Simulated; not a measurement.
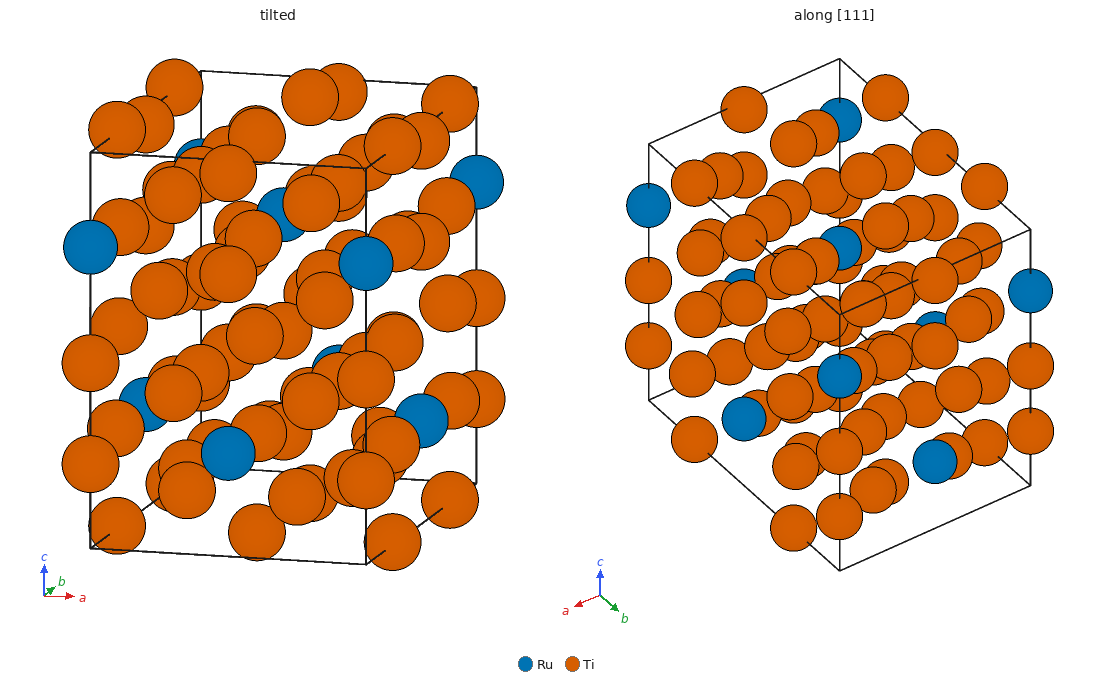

The image is a spheres-only drawing of a crystal, viewed slightly off an axis and along [111]. The edges of the conventional unit cell are marked. Cell: a = 8.224 Å, b = 11.631 Å, c = 11.631 Å, α = 90.00°, β = 90.00°, γ = 90.00°.

Describe the arrangement of the atoms.

- The stoichiometry is Ti₁₄Ru.
- Space group: Fmm2 (No. 42). Lattice: face-centred orthorhombic.
- One cell contains 56 Ti, 4 Ru, 60 atoms in all.

The structure comes from a structure as deposited in the Crystallography Open Database, repeated into a supercell with a point defect put in. The atoms were relaxed in a fixed cell with DFT PBE, scalar-relativistic, plane waves, PAW.

Time and hardware: a run of the PBE relaxation behind this (15 atoms in its input) took 5.6 min of wall time on 4 threads of Arm Neoverse V1, with a peak memory of 1.1 GiB. The host was shared, and the program was a development build.
